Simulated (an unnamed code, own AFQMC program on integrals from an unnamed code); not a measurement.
# CHN+ (doublet): quantum Monte Carlo beside coupled cluster, cc-pVDZ, part 2 of 2

unnamed code, Gaussian basis, and an in-house AFQMC program on its integrals; all values are calculated; cc-pVDZ, frozen cores. Earlier steps stand in the parts before.

### 9 CCSDT(Q) on UHF

Input file in.yaml:

```yaml
crystal:
  periodic: [false, false, false]
  atoms:
    - {symbol: N, position_ang: [0.000000, 0.000000, 0.055493]}
    - {symbol: C, position_ang: [0.000000, 0.000000, -1.107975]}
    - {symbol: H, position_ang: [0.000000, 0.000000, 1.052482]}
basis:
  gaussian: {orbitals: cc-pVDZ}
total_charge: 1
magnetization: {spin_polarized: true, initial_magnetization: 1}
correlation: {method: ccsdt_q, electrons: outside_noble_gas}
```

On the command line:

```sh
> dft run in.yaml --threads 1 --pin off --events-out ev --progress --plain --max-ram 1843MiB
```

Output (excerpt; [...] marks lines left out):

```text
Functional definition: HF
  name "HF"
  cite "Fock, Z. Phys. 61, 126 (1930) doi:10.1007/BF01340294"
  parent pbe
[...]
576 factors; integrals over basis functions are off by at most 2.3e-7 eV
[...]
mean field -2516.29866864 eV, -92.4722704642 hartree, gradient 4.2e-6 eV, S^2 1.131256; 3 other end points of the search recorded, 0 dependent functions left out
determinant -2516.29866864 eV, -92.4722704642 hartree, with singles and doubles -2523.18955992 eV, -92.7255060476 hartree
determinant -2514.70880231 eV, -92.4138439542 hartree, with singles and doubles -2521.12680474 eV, -92.6497011930 hartree
2 core orbitals not correlated: weight in the atoms' cores, before any rotation towards them, 1.000 or more for the frozen orbitals, at most 0.000 for the correlated occupied ones
reference -2516.29866864 eV, -92.4722704642 hartree; 5, 4 occupied and 26, 27 virtual orbitals, 576 factors
second order -5.96286771 eV of doubles, -0.00000000 eV of singles
cycle   1  -6.16461638 eV  change   -2.0e-1 eV  update   1.0e-1
[...]
cycle  17  -7.22421951 eV  change   -4.9e-8 eV  update   7.3e-7
perturbative correction -0.03612396 eV, -0.0013275309 hartree
Total energy: -2523.55901211 eV, -92.7390831652 hartree
```

It took 4.7 s on 1 thread of Intel Xeon 6975P-C (Granite Rapids), shared host.

From the report: ⟨S²⟩ of the determinant 1.131 (pure doublet: 0.75); correlation -7.2603 eV; T1 0.067; largest double amplitude 0.12.

### 10 Phaseless AFQMC, CISD trial on UHF

It reads the integrals that the CCSD(T) run on this determinant wrote.

On the command line:

```sh
> afqmc ham --method phaseless --trial cisd --walkers 60 --populations 1 --least-time 40 --time-step 0.005 --steps-per-block 50 --equilibration-blocks 28 --max-blocks 300 --target-error 0.00036 --factor-cut 1e-05 --start spin_pure --seed 5624 --release-times 0.24,0.51,0.99,1.62,2.4 --release-step 0.03 --release-every 4 --taylor-order 6
```

Output:

```text
orbitals 31  electrons 5 4  factors 227 of 315
reference energy -92.47226923 Eh
CCSD correlation -0.25359703 Eh in 13 cycles, weight of the determinant in the CISD state 0.8278
energy of the start -92.705450 Eh
 block  time / (1/Eh)  mean weight  energy / Eh
     1     0.250  1.0004  -92.720642
     2     0.500  0.9996  -92.721147
     3     0.750  1.0027  -92.729388
     4     1.000  1.0009  -92.731457
     5     1.250  1.0021  -92.728134
     6     1.500  1.0012  -92.728997
     7     1.750  0.9986  -92.745806
     8     2.000  1.0009  -92.737758
     9     2.250  0.9996  -92.739786
    10     2.500  0.9985  -92.734820
    17     4.250  1.0000  -92.726007
    25     6.250  1.0009  -92.739575
    33     8.250  0.9999  -92.725725
    41    10.250  0.9976  -92.744646
    49    12.250  1.0011  -92.740302
    57    14.250  0.9986  -92.735278
    65    16.250  0.9998  -92.736330
    73    18.250  0.9990  -92.734019
    81    20.250  1.0006  -92.729214
    89    22.250  1.0030  -92.728949
    97    24.250  0.9991  -92.723750
   105    26.250  1.0006  -92.735995
   113    28.250  1.0033  -92.742920
   121    30.250  1.0003  -92.727486
   129    32.250  1.0005  -92.727189
   137    34.250  1.0023  -92.733354
   145    36.250  1.0025  -92.723199
   153    38.250  0.9983  -92.738153
   161    40.250  0.9987  -92.742986
   169    42.250  1.0025  -92.734800
   177    44.250  1.0014  -92.731931
   185    46.250  0.9986  -92.734632
   193    48.250  1.0038  -92.753910
   201    50.250  0.9963  -92.753505
   209    52.250  1.0024  -92.731181
   217    54.250  1.0014  -92.730561
   225    56.250  0.9994  -92.729717
   233    58.250  0.9968  -92.734423
   241    60.250  1.0012  -92.730109
   249    62.250  1.0006  -92.731674
   257    64.250  1.0010  -92.739654
   265    66.250  0.9841  -92.735847
   273    68.250  1.0005  -92.735738
   281    70.250  0.9957  -92.737372
   289    72.250  1.0024  -92.741988
   297    74.250  1.0002  -92.737106
   305    76.250  1.0000  -92.738942
   313    78.250  0.9995  -92.730659
   321    80.250  0.9982  -92.745050
blocks merged  error / Eh  count
     1  0.000497  300
     2  0.000582  150
     4  0.000687  75
     8  0.000794  37
    16  0.000852  18
    32  0.000512  9
released: time / (1/Eh)  energy / Eh  error  mean overlap
  0.24  -92.738255  0.000833  0.9915
  0.51  -92.739385  0.000758  0.9839
  0.99  -92.738748  0.000761  0.9738
  1.62  -92.737261  0.001082  0.9855
  2.40  -92.737481  0.001286  1.0133
energy -92.737055 +/- 0.000852 Eh
```

Energy -2523.5038 ± 0.0232 eV. Caveats: constraint bias not in the error; error above the target.

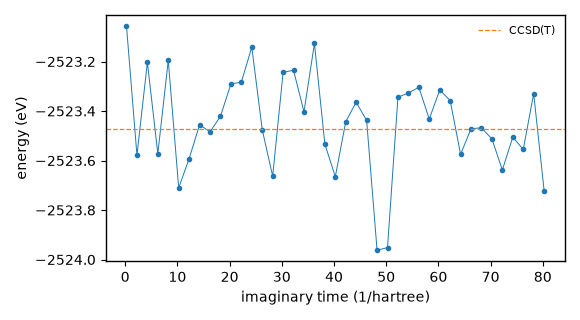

Block energies along the walk.

### 11 Phaseless AFQMC, single-determinant trial on UHF

It reads the integrals that the CCSD(T) run on this determinant wrote.

On the command line:

```sh
> afqmc ham --method phaseless --trial hf --walkers 120 --populations 1 --least-time 40 --time-step 0.005 --steps-per-block 20 --equilibration-blocks 112 --max-blocks 600 --target-error 0.00108 --factor-cut 1e-05 --start spin_pure --seed 1927 --taylor-order 6
```

Output:

```text
orbitals 31  electrons 5 4  factors 227 of 315
reference energy -92.47226923 Eh
CCSD correlation -0.25359703 Eh in 13 cycles, weight of the determinant in the CISD state 0.8278
energy of the start -92.487033 Eh
 block  time / (1/Eh)  mean weight  energy / Eh
     1     0.100  0.9998  -92.555212
     2     0.200  1.0028  -92.612101
     3     0.300  1.0014  -92.644543
     4     0.400  1.0023  -92.662392
     5     0.500  0.9994  -92.665072
     6     0.600  1.0012  -92.685506
     7     0.700  1.0020  -92.678142
     8     0.800  1.0005  -92.669606
     9     0.900  1.0025  -92.694382
    10     1.000  1.0010  -92.700023
    18     1.800  0.9999  -92.734622
    35     3.500  1.0028  -92.732718
    52     5.200  1.0020  -92.758682
    69     6.900  0.9990  -92.731097
    86     8.600  0.9986  -92.698397
   103    10.300  1.0012  -92.736965
   120    12.000  1.0001  -92.745028
   137    13.700  1.0024  -92.712486
   154    15.400  0.9988  -92.727405
   171    17.100  0.9992  -92.728801
   188    18.800  1.0003  -92.809663
   205    20.500  1.0016  -92.761639
   222    22.200  0.9986  -92.718526
   239    23.900  1.0003  -92.715138
   256    25.600  0.9989  -92.706637
   273    27.300  1.0005  -92.759386
   290    29.000  1.0012  -92.748103
   307    30.700  0.9995  -92.751900
   324    32.400  1.0029  -92.723899
   341    34.100  1.0012  -92.733309
   358    35.800  0.9979  -92.735769
   375    37.500  1.0003  -92.750484
   392    39.200  1.0001  -92.750804
   409    40.900  1.0003  -92.715934
   426    42.600  0.9998  -92.704664
   443    44.300  1.0000  -92.747584
   460    46.000  1.0023  -92.737848
   477    47.700  0.9987  -92.722047
   494    49.400  1.0000  -92.739209
   511    51.100  1.0008  -92.702360
   528    52.800  0.9984  -92.734329
   545    54.500  1.0001  -92.720639
   562    56.200  0.9991  -92.724626
   579    57.900  0.9992  -92.704176
   596    59.600  1.0004  -92.758003
   613    61.300  1.0007  -92.699062
   630    63.000  0.9996  -92.784151
   647    64.700  0.9983  -92.723960
   664    66.400  1.0009  -92.750906
   681    68.100  0.9995  -92.728101
   698    69.800  1.0013  -92.707208
blocks merged  error / Eh  count
     1  0.001112  600
     2  0.001447  300
     4  0.001836  150
     8  0.002118  75
    16  0.002543  37
    32  0.002892  18
    64  0.003540  9
energy -92.736753 +/- 0.002892 Eh
```

Energy -2523.4956 ± 0.0787 eV. Caveats: constraint bias not in the error; error above the target. The error still grows with block length (0.0692 to 0.0963 eV), so the bar may be too small.

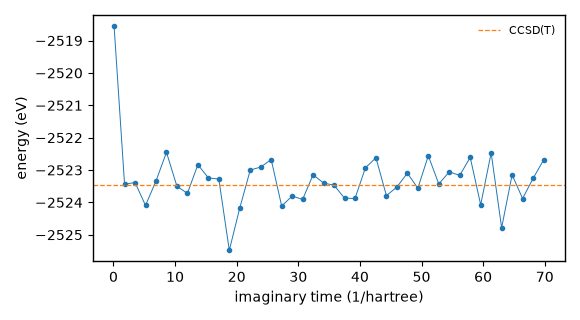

Block energies along the walk.

### 12 Free-projection AFQMC, CISD trial on UHF

It reads the integrals that the CCSD(T) run on this determinant wrote.

On the command line:

```sh
> afqmc ham --method free --trial cisd --walkers 60 --time-step 0.03 --max-blocks 80 --target-error 0.00036 --factor-cut 1e-05 --seed 8043 --times 0,0.3,0.6,1.2,1.8,2.4,3.6,4.8,6 --taylor-order 8
```

Output:

```text
orbitals 31  electrons 5 4  factors 227 of 315
reference energy -92.47226923 Eh
CCSD correlation -0.25359703 Eh in 13 cycles, weight of the determinant in the CISD state 0.8278
repeat  energy at the last time / Eh  error
    10  -92.741912  0.004453
    20  -92.744490  0.002803
    30  -92.741418  0.002187
    40  -92.740206  0.001760
    50  -92.740164  0.001487
    60  -92.740681  0.001359
    70  -92.739718  0.001304
    80  -92.739758  0.001337
time / (1/Eh)  energy / Eh  error  mean overlap
  0.00  -92.726140  0.000429  1.2093
  0.30  -92.733088  0.000498  1.2153
  0.60  -92.736277  0.000481  1.2058
  1.20  -92.737208  0.000606  1.2161
  1.80  -92.738076  0.000657  1.2145
  2.40  -92.738106  0.000779  1.2099
  3.60  -92.738698  0.001053  1.2373
  4.80  -92.738408  0.001576  1.2516
  6.00  -92.739758  0.001337  1.2236
energy -92.739758 +/- 0.001337 Eh
```

Hardware: 1 thread of Intel Xeon 6975P-C (Granite Rapids), shared host.

Energy -2523.5774 ± 0.0364 eV. The run doesn't count as converged. Caveats: remainder of the start not in the error; start is not spin pure; error above the target.

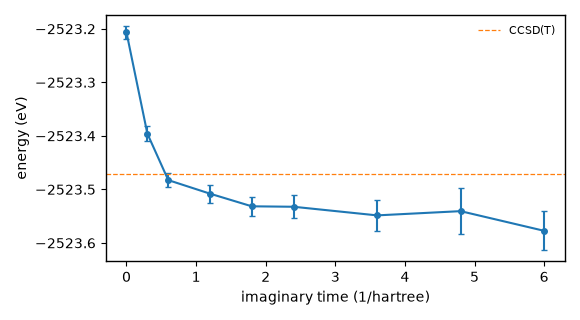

Energy against projection time, with error bars.

### 13 AFQMC on the ladder

On the UHF determinant, counted from CCSDT(Q) (a yardstick, not exact):

| level | energy (eV) | from CCSDT(Q) (kJ/mol) | statistical error (kJ/mol) |
| --- | --- | --- | --- |
| HF | -2516.2986 | +700.5 |  |
| MP2 | -2522.2615 | +125.2 |  |
| CCSD | -2523.1994 | +34.7 |  |
| CCSD(T) | -2523.4716 | +8.4 |  |
| CCSDT(Q) | -2523.5590 | 0.0 |  |
| Phaseless AFQMC, CISD trial, step 0.005, 60 walkers | -2523.5038 | +5.3 | 2.2 |
| Phaseless AFQMC, single-determinant trial, step 0.005, 120 walkers | -2523.4956 | +6.1 | 7.6 |

The functionals' totals stand on their own zeros and serve differences with other points: PBE -2526.667 eV; r2SCAN -2528.323 eV; PBE0 -2526.675 eV; B3LYP -2529.634 eV; wB97M-V -2528.834 eV; B2PLYP -2527.414 eV.

### 14 Outcome

The summary covers parts 1 to 2.

```
                                                      quantity              value
                                  CCSD(T) on UHF from CCSDT(Q)        +8.4 kJ/mol
              Phaseless AFQMC, CISD trial on UHF from CCSDT(Q)  +5.3 ± 2.2 kJ/mol
Phaseless AFQMC, single-determinant trial on UHF from CCSDT(Q)  +6.1 ± 7.6 kJ/mol
```

What this shows: On UHF the phaseless walk with the CISD trial lies +5.3 kJ/mol from CCSDT(Q), within three error bars. Error bars are statistical and leave out the constraint, the time step and what remains of the start.
